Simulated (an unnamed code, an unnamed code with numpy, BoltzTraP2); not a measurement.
## BN: Seebeck coefficient, 900 K against p-type doping, fitted and tested on a withheld row

The database entry behind the starting cell differs from later determinations by our own check (about 0.3 % short, minor phase), so it need not match the best structure at ambient conditions.

System: BN, 2 B and 2 N in the cell, space group P6_3/mmc. Cell as run: a = 2.512, b = 2.512, c = 8.495 Å, angles 90.0, 90.0, 120.0°, 4 atoms. From the study “Band extrema and thermoelectric coefficients of BN”.

Method: DFT PBE, scalar-relativistic, plane waves, PAW (unnamed code). Settings shared by all rows: cutoff 420 eV. Semilocal functionals usually give gaps that are too small, and light masses that are too light along with them.

Boltzmann transport in rigid bands with a constant relaxation time, without phonon drag. Mean of the diagonal.

Results; the value marked ? is withheld:

```tsv
p-type doping (cm⁻³)	Seebeck coefficient, 900 K (μV/K)
1.000e17	975.5
1.000e18	777.1
3.000e18	682.4
1.000e19	578.7
3.000e19	484.0
1.000e20	?
3.000e20	285.6
1.000e21	183.1
```

What Seebeck coefficient, 900 K should the row at p-type doping = 1.000e20 cm⁻³ hold? Fit a suitable law to the other rows.

**Law.** For a non-degenerate semiconductor the Seebeck coefficient moves by (k/e) ln 10 = 198 μV/K for each decade of carriers, a straight line in log10 n. Only rows with |S| over 200 μV/K (a picked bound, near the onset of degeneracy) and past any maximum of |S| are used. In symbols, S = c0 + c1 log10 n, with Seebeck coefficient, 900 K in μV/K.

**Fit.** Least squares on 6 rows: the means are 18.7385 for log10 n and 630.55 for the value; the sums about the means are Sxx = 7.27229 and Sxy = -1442.96. So c1 = Sxy/Sxx = -198.419 and c0 = 630.55 − c1 × 18.7385 = 4348.63.

```tsv
p-type doping (cm⁻³)	log10 n	computed	fit	computed − fit
1.000e17	17	975.5	975.51	-0.01
1.000e18	18	777.1	777.09	0.01
3.000e18	18.477	682.4	682.44	-0.04
1.000e19	19	578.7	578.67	0.03
3.000e19	19.477	484.0	484.02	-0.02
3.000e20	20.477	285.6	285.60	0.00
```

The slope is -198 μV/K a decade, 100 % of the non-degenerate 198.

**Prediction.** At p-type doping = 1.000e20 cm⁻³, log10 n = 20, so the law predicts 380.25 μV/K. The computed value is 380.2 μV/K, within one unit of its last digit of the prediction. The row lies between fitted rows, so this is an interpolation. The miss is of the size of the rounding of the printed values.

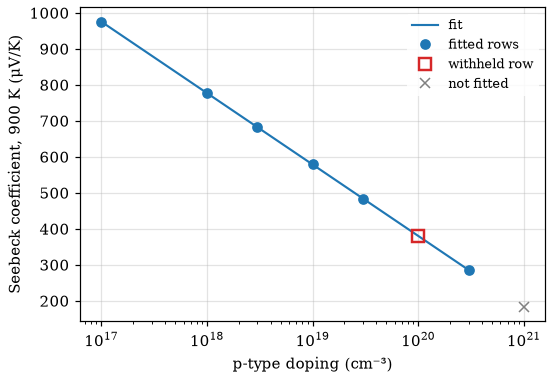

The rows, the fitted law and the withheld row.

Wall times in the study that this comes from, which may hold more runs than are used here (unnamed code, PBE, BN, 4 atoms, cutoff 420 eV), all on 2 threads of Arm Neoverse V1, shared host:

| run | k-mesh | dense mesh | runs | wall time |
| --- | --- | --- | --- | --- |
| SCF | 9×9×4 | – | 1 | 0.59 s |
| cell relaxation | 12×12×4 | – | 3 | 2.2 to 30 s each |
| SCF, dense-mesh levels and bands, from a saved state | 12×12×4 | 27×27×8 | 1 | 6.1 s |
| SCF and states at listed k-points, from a saved state | 12×12×4 | – | 3 | 1.4 to 3.8 s each |

[Launcher and loader lines and one remark on files are left out of these logs.]

[Logs are printed without paths, hosts, clocks, repeated set-up lines and the standing remarks that a program may print on its own settings, such as how far it seeks lower states.]

[Hosts, paths, dates, database ids (printed as entryN), source tags and the programs' standing remarks are cut or masked in the printed files.]
